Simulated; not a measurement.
# ClF₅: crystal structure

ClF₅ (space group Cmc2₁, No. 36), with a = 6.016 Å, b = 6.935 Å and c = 7.283 Å. This is the relaxed structure, by LDA.

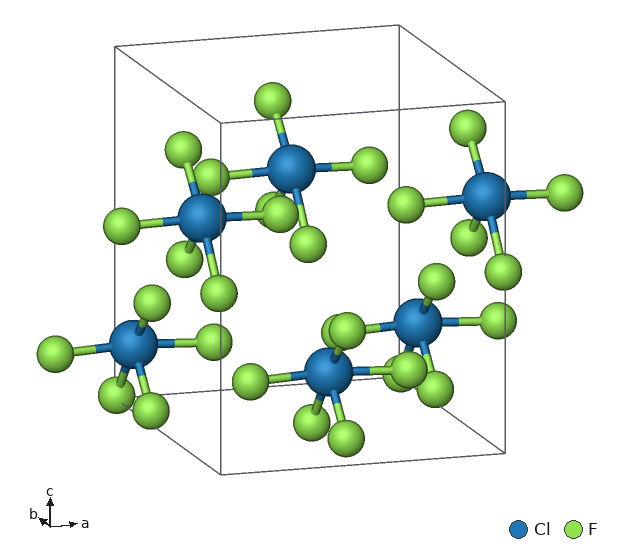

Thin lines mark the conventional cell. Atoms beyond the cell are drawn where they complete the neighbours of those inside.

## Exercises

1. By how many F atoms is Cl surrounded, and in which shape?
2. And seen from F: to which atoms is it bound?
3. Which formula do these two numbers give?

## Answers

1. Five F, at the corners of a distorted square pyramid, 1.60–1.71 Å away.
2. To one Cl.
3. Each Cl has 5 bonds to F and each F has 1 to Cl, so there are 5/1 = 5 F for each Cl: ClF₅.

Whether ClF₅ takes this structure at room conditions isn't tested here.

Cost of the run (cell relaxation, LDA, ClF5, 12 atoms, k-mesh 6×6×4, cutoff 420 eV): 6.7 min of wall time on 1 thread of Arm Neoverse V1, shared host.
